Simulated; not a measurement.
Geometry relaxation of Ba2Fe2Se2OF2 (part 1 of 2)

The run: geometry relaxation of Ba2Fe2Se2OF2 (9 atoms in the cell). Method and program: DFT PBE+U, scalar-relativistic, plane waves, PAW, Ueff = 4 eV on Fe d, spin-polarised.

The structure derives from an entry of the Crystallography Open Database.

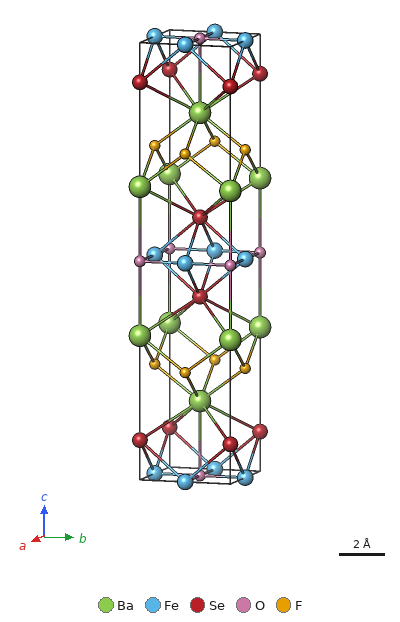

Fig. 1: The structure as given in the input (ball-and-stick view of the cell 2 times as large as that of the calculation, set on its symmetry axes, seen slightly off an axis).

## Input file
```yaml
crystal:
  lattice:
    - [-2.1287929352, 2.1287929352, 9.8762607237]
    - [2.1287929352, -2.1287929352, 9.8762607237]
    - [2.1287929352, 2.1287929352, -9.8762607237]
  atoms:
    - { symbol: Ba, position: [0.6703597846, 0.6703597846, 0.0] }
    - { symbol: Ba, position: [0.3296402154, 0.3296402154, 0.0] }
    - { symbol: Fe, position: [0.0, 0.5, 0.5], spin: 3.73 }
    - { symbol: Fe, position: [0.5, 0.0, 0.5], spin: 3.73 }
    - { symbol: Se, position: [0.090754626, 0.090754626, 0.0] }
    - { symbol: Se, position: [0.909245374, 0.909245374, 0.0] }
    - { symbol: O, position: [0.5, 0.5, 0.0] }
    - { symbol: F, position: [0.25, 0.75, 0.5] }
    - { symbol: F, position: [0.75, 0.25, 0.5] }
basis:
  ecutwfc: 420
  ecutrho_ratio: 4
kpoints:
  mp_grid: { grid: [6, 6, 6] }
hamiltonian:
  xc: pbe
  hubbard: { sites: [{ species: Fe, l: d, u_eff: 4.0 }] }
scf:
  occupations: { method: gaussian, width: 0.05 }
  lower_state_search: "off"
output:
  forces: true
  stress: true
  eigenvalues: true
  populations: true
magnetization:
  spin_polarized: true
relax:
  f_tol: 0.01
  max_steps: 40
  cell: { stress_tol: 0.1, fix: [volume] }
checkpoint:
  read: start.run
  write: ck
  compress: false
  write_wavefunctions: false
  write_every: 100000
```

Machine: 4 threads of Arm Neoverse V2, 24 GiB of memory available, shared host.

Command:
```bash
dft run input.yaml --threads 4 --pin off --max-ram 10240MiB --backend cpu --events-out ev --progress --plain --runs-dir out
```

## The program's output
```
Warning: checkpoint.read: spin seed differs: saved 949efd30e752…, current 0687eb12d10a…; the loaded state replaces the seed-built initial guess (but the starting_ns of a DFT+U solve that opens without the state's occupation matrices), so the run may converge into the producing seed's basin, or, where the symmetry group that follows from this deck's starting moments and starting_ns does not hold the saved magnetisation, lose that magnetisation at its first build. Where atoms have moved since the state was saved, this difference can also decide whether moments are moved with them. A self-consistent run of this deck without the state starts from its starting moments and, under a DFT+U term, its starting_ns
basis.fft_grid_basis auto: the FFT boxes are laid along the combinations [[1, 0, 1], [0, 1, 1], [0, 0, 1]] of the cell's own vectors, 4.258, 4.258 and 10.325 Å long. The dense box has 30×30×72 points. Along the cell's own vectors, as sized, it would have 72×72×72, 5.76 times as many. Of the 16 symmetry operations that the crystal satisfies within crystal.symmetry.tolerance (time reversal apart; of a slab, those that keep its plane) the dense box along the cell's own vectors carries 16, and the one as laid loses 12 of those. basis.fft_grid_basis: typed keeps the cell's own vectors: state it where this run's energies or levels are differenced outside the engine with another run's, or held beside a run that keeps those vectors.
Ba: projections on atomic orbitals take those of the free atom [Kr 4d10] 5s2 5p6 6s2, of charge +0.00 (hamiltonian.pseudopotentials.projection_atoms); the dataset's partial waves leave at most 9.7e-6 of an orbital's norm unspanned inside its sphere
Fe: projections on atomic orbitals take those of the free atom [Ne] 3s2 3p6 3d6 4s2, of charge +0.00 (hamiltonian.pseudopotentials.projection_atoms); the dataset's partial waves leave at most 1.1e-6 of an orbital's norm unspanned inside its sphere
Se: projections on atomic orbitals take those of the free atom [Ar] 3d10 4s2 4p4, of charge +0.00 (hamiltonian.pseudopotentials.projection_atoms); the dataset's partial waves leave at most 2.3e-6 of an orbital's norm unspanned inside its sphere
O: projections on atomic orbitals take those of the free atom [He] 2s2 2p4, of charge +0.00 (hamiltonian.pseudopotentials.projection_atoms); the dataset's partial waves leave at most 1.9e-8 of an orbital's norm unspanned inside its sphere
F: projections on atomic orbitals take those of the free atom [He] 2s2 2p5, of charge +0.00 (hamiltonian.pseudopotentials.projection_atoms); the dataset's partial waves leave at most 1.6e-8 of an orbital's norm unspanned inside its sphere
Engine: dft, aarch64-unknown-linux-gnu
Pseudopotentials: kind: paw
Pseudopotential: Ba, paw, valence charge 10, recommended cutoff 420 eV (normal), Ba.paw
Pseudopotential: Fe, paw, valence charge 16, recommended cutoff 420 eV (normal), Fe.paw
Pseudopotential: Se, paw, valence charge 16, recommended cutoff 420 eV (normal), Se.paw
Pseudopotential: O, paw, valence charge 6, recommended cutoff 420 eV (normal), O.paw
Pseudopotential: F, paw, valence charge 7, recommended cutoff 420 eV (normal), F.paw
Functional definition: PBE
  parameter kappa = 0.804
  parameter beta = 0.06672455060314922
  exchange = pbe_x(kappa = kappa, mu = beta*pi^2/3)
  correlation = pbe_c(beta = beta)
Crystal: 9 atoms, lattice volume = 179.027 Å³
Basis set: ecut = 420 eV, 3465 PW (Γ), FFT grids on a1+a3, a2+a3, a3, exchange–correlation on 60×60×144 points (8 copies of the dense FFT grid, shifted against one another)
Bands: 67, of which v1, the nominal top of the filled ones, is band 52 counted from 1 (51 counted from 0)
Symmetry: 16 space group operations
Space group: I4/mmm (ITA 139), of the structure as read, at distance tolerance 5.6e-5 Å
Magnetic group: BNS 139.531 (UNI 1191), of the structure as read, at distance tolerance 5.6e-5 Å
k-points: 30 of 216
Non-local potential: Ba, projectors of the file, l = 0: 3, l = 1: 2, l = 2: 2, l = 3: 2
Non-local potential: Fe, projectors of the file, l = 0: 3, l = 1: 2, l = 2: 3, l = 3: 1
Non-local potential: Se, projectors of the file, l = 0: 2, l = 1: 2, l = 2: 3, l = 3: 1
Non-local potential: O, projectors of the file, l = 0: 2, l = 1: 2, l = 2: 1
Non-local potential: F, projectors of the file, l = 0: 2, l = 1: 2, l = 2: 1
PAW form: soft (Blöchl's): semilocal exchange-correlation on the pseudo side does not see the compensation charge
PAW one-centre angular grid: Ba, 194 points (default); XC on 64 Gauss nodes
PAW one-centre angular grid: Fe, 590 points (default); XC on 64 Gauss nodes
PAW one-centre angular grid: Se, 590 points (default); XC on 64 Gauss nodes
PAW one-centre angular grid: O, 110 points (default); XC on 64 Gauss nodes
PAW one-centre angular grid: F, 110 points (default); XC on 64 Gauss nodes
Initial density: read from a saved state, or passed on in memory by an earlier SCF of this step, an earlier step, the calling program or the single point that the run made first
Starting moments: Σ|m| = 7.46 μB on 2 of 9 sites; this step starts from the density that it was given
Initial wavefunctions: pseudopotential atomic-orbital guess
Functional: x = pbe(κ = 0.804, μ = 0.2195149727645171), c = pbe(β = 0.06672455060314922)
iter 1 solved again at ethr=1.60e-6 eV; its pass at ethr=3.10e-3 eV (dr2=1.67e-3 eV) is discarded
SCF iter   1: F=—  HF=-33990.030977 eV  |F-HF|=—  |Δ(HF+E_count)|=         —  Δρ=5.47e-7 (↑5.47e-7 ↓5.15e-7)  dr2=1.18e-9  dr2_m=1.18e-10  M=8.000 μB ∫|m|=8.040 μB  β_m=0.30  ethr=1.60e-6  ⟨swp⟩=3.7  Hψ=27852  notcnv=0
eigensolver tolerance schedule: the retry pair's looser diagonalisation over-reported the residual by 1410548.99 of it (diagonalisation noise at an unbounded share of the residual, at the tolerance the schedule requests for it); recorded, not acted on — ethr = c·dr2/N_el stays at c = 1.0e-1
preconditioner: auto → Resta (q_TF=auto, 2.492 Å⁻¹)  ε∞=4.9  [insulator: Δε(μ)=1.416 eV  Ē_g=10.879 eV  σ=0.050 eV  W_gap=1.00  n_scr=50 (ndim 8)  ℏωp=21.5 eV  f_vac=0.025  D(μ)=0.00/eV (n_scr^D=0)  ε∞_Penn≈4.9]
spin=Collinear: Resta preconditioning applied to the charge; magnetization (m = ρ↑ − ρ↓) channel mixes plain (no charge-response kernel on spin).
SCF iter   2: F=—  HF=-33990.030973 eV  |F-HF|=—  |Δ(HF+E_count)|=   3.44e-6  Δρ=4.09e-7 (↑3.11e-7 ↓4.09e-7)  dr2=4.47e-10  dr2_m=5.05e-11  M=8.000 μB ∫|m|=8.040 μB  β_m=0.29  ethr=1.14e-12  ⟨swp⟩=10.2  Hψ=19907  notcnv=0
SCF iter   3: F=-33990.030973 eV  HF=-33990.030973 eV  |F-HF|=8.73e-11  |Δ(HF+E_count)|=  1.46e-11  Δρ=3.38e-7 (↑1.64e-7 ↓3.38e-7)  dr2=1.39e-10  dr2_m=4.77e-11  M=8.000 μB ∫|m|=8.040 μB  ethr=1.00e-12  ⟨swp⟩=1.1  Hψ=8285  notcnv=0
SCF 1 converged in 3 iterations: F = -33990.030973 eV  dr2 = 1.39e-10
  greatest PAW one-centre occupation: 1.004 electrons in one spin orbital (limit 2), on the Fe atom at site 2 (counted from 0), in its partial waves of l = 1
relax step   1: F+E_penalty+E_count = -33990.03097314 eV  Δ(F+E_penalty+E_count) = +0.000e0 eV  max|allowed force component| = 4.976e-3 eV/Å  Δτ_max = 0.0000 Å  P = +0.068 GPa  Ω = 179.027 Å³  fix = [volume]  reactions: volume +0.068 GPa  (3 SCF iters, dr2 threshold 1.00e-7 eV, accepted)
Initial density: handed on by an earlier stage of this run
Initial wavefunctions: pseudopotential atomic-orbital guess (no wavefunctions were taken with the density)
iter 1 solved again at ethr=1.60e-6 eV; its pass at ethr=3.10e-3 eV (dr2=1.67e-3 eV) is discarded
SCF iter   1: F=—  HF=-33990.030972 eV  |F-HF|=—  |Δ(HF+E_count)|=         —  Δρ=4.31e-7 (↑4.16e-7 ↓4.31e-7)  dr2=6.56e-10  dr2_m=9.05e-11  M=8.000 μB ∫|m|=8.040 μB  β_m=0.30  ethr=1.60e-6  ⟨swp⟩=3.7  Hψ=27851  notcnv=0
eigensolver tolerance schedule: the retry pair's looser diagonalisation over-reported the residual by 2543340.85 of it (diagonalisation noise at an unbounded share of the residual, at the tolerance the schedule requests for it); recorded, not acted on — ethr = c·dr2/N_el stays at c = 1.0e-1
spin=Collinear: Resta preconditioning applied to the charge; magnetization (m = ρ↑ − ρ↓) channel mixes plain (no charge-response kernel on spin).
SCF iter   2: F=—  HF=-33990.030973 eV  |F-HF|=—  |Δ(HF+E_count)|=   1.39e-6  Δρ=4.12e-7 (↑3.65e-7 ↓4.12e-7)  dr2=5.87e-10  dr2_m=5.08e-11  M=8.000 μB ∫|m|=8.040 μB  β_m=0.28  ethr=1.00e-12  ⟨swp⟩=5.6  Hψ=12675  notcnv=0
SCF iter   3: F=-33990.030973 eV  HF=-33990.030973 eV  |F-HF|=4.37e-11  |Δ(HF+E_count)|=  2.91e-11  Δρ=3.31e-7 (↑2.25e-7 ↓3.31e-7)  dr2=2.20e-10  dr2_m=4.61e-11  M=8.000 μB ∫|m|=8.040 μB  ethr=1.00e-12  ⟨swp⟩=4.8  Hψ=14120  notcnv=0
SCF 2 converged in 3 iterations: F = -33990.030973 eV  dr2 = 2.20e-10
relax step   2: F+E_penalty+E_count = -33990.03097314 eV  Δ(F+E_penalty+E_count) = -3.638e-11 eV  max|allowed force component| = 4.977e-3 eV/Å  Δτ_max = 0.0000 Å  P = +0.068 GPa  Ω = 179.027 Å³  fix = [volume]  reactions: volume +0.068 GPa  stress off target by 2.91e-2 GPa on what of the cell is left free  SCF on the basis re-selected at this cell (its energy is not comparable with the rows above)  (3 SCF iters)
```

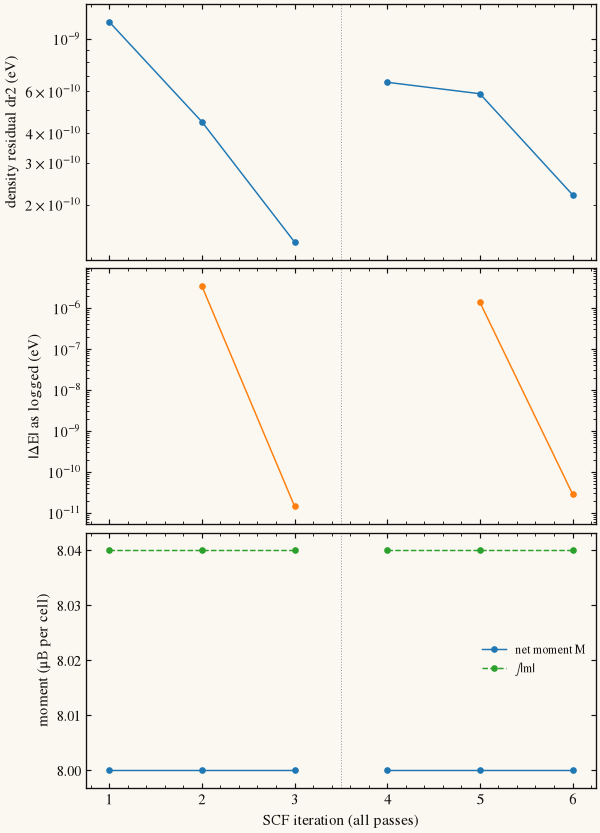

Fig. 2: Convergence of the self-consistent field: density residual dr2, size of the energy change and magnetic moment against the SCF iteration. The dotted lines part the SCF passes of the relaxation: geometry steps, rejected trials and re-solves on a re-selected basis. The passes take 3 and 3 iterations. The net moment stays at 8.0 μB per cell.

```
basis re-selected at this cell: Δ(F+E_penalty+E_count) = -3.638e-11 eV, ΔP = +0.000 GPa vs the last step (what re-selecting the basis moved, of the pressure what is left beyond the Pulay correction that the steps carried, after the strain that the cell walked since its last selection, with what the two solves' SCF thresholds leave and, on support functions, any second-order correction that the steps lacked; it is no measure of the basis error at this ecutwfc). This SCF's stress stands 2.91e-2 GPa from its target on what of the cell is left free (relax.cell.stress_tol is 1.00e-1 GPa) and its largest allowed force component is 4.98e-3 eV/Å (relax.f_tol is 1.00e-2 eV/Å): within both
SCF converged after 3 iterations
Magnetization: 8.0000 μB (56.0000 up, 48.0000 down)
Absolute magnetization: 8.0296 μB (∫|ρ↑−ρ↓|, with the PAW one-centre terms)
Spin contamination: 0.0188 ħ² per cell (⟨S²⟩ above its minimum at these occupations)
Per-site moments (μB) at R_I (Å): [(0.008218534362449686, 1.0918702360645314), (0.0082185343624497, 1.0918702360645314), (3.390814185461804, 0.8781270857700001), (3.390814185461802, 0.8781270857700001), (0.09751831744714512, 1.1480024958685695), (0.09751831744714479, 1.148002495868569), (0.18712590145213687, 0.8781270857700001), (0.0024065989842628425, 1.0918702360645314), (0.002406598984262755, 1.0918702360645314)]
Free energy (F): -33990.030973 eV
Harris-Foulkes:  -33990.030973 eV  (|F-HF|=4.37e-11)
Internal energy: -33990.030973 eV  (E = F + TS)
E sigma→0 (E₀):  -33990.030973 eV
Fermi energy:    9.550689 eV
--- Per-component energies (eV) ---
  E_band       = -1549.608527
  E_kinetic    = 1842.551891
  E_local      = -15772.357355  (includes V_loc(G=0)·N_el)
  E_nonlocal   = -421.643065
  E_hartree    = 7150.523541
  E_xc         = -1009.833827
  E_vxc        = -1064.360832  (∫ρ·V_xc dr)
  E_hubbard    = 1.415798  (on-site DFT+U / exact-exchange correction)
  E_vhub       = -22.368088  (the Hubbard potential's part of the band-sum identity)
  E_paw        = -17575.608380  (= ΣΔE_a)
  E_vpaw       = -412.485528  (= ΣTr[D̂ρ^β])
  E_aug_tail   = 0.006961  (compensation charges beyond the density's cutoff)
  E_ewald      = -8205.086536
  E_smearing   = -0.000000  (= −TS)
  E_closure    = -0.000000  (closes the sum)
  Σ components = -33990.030973   (vs F -33990.030973, Δ=0.00e0)
```
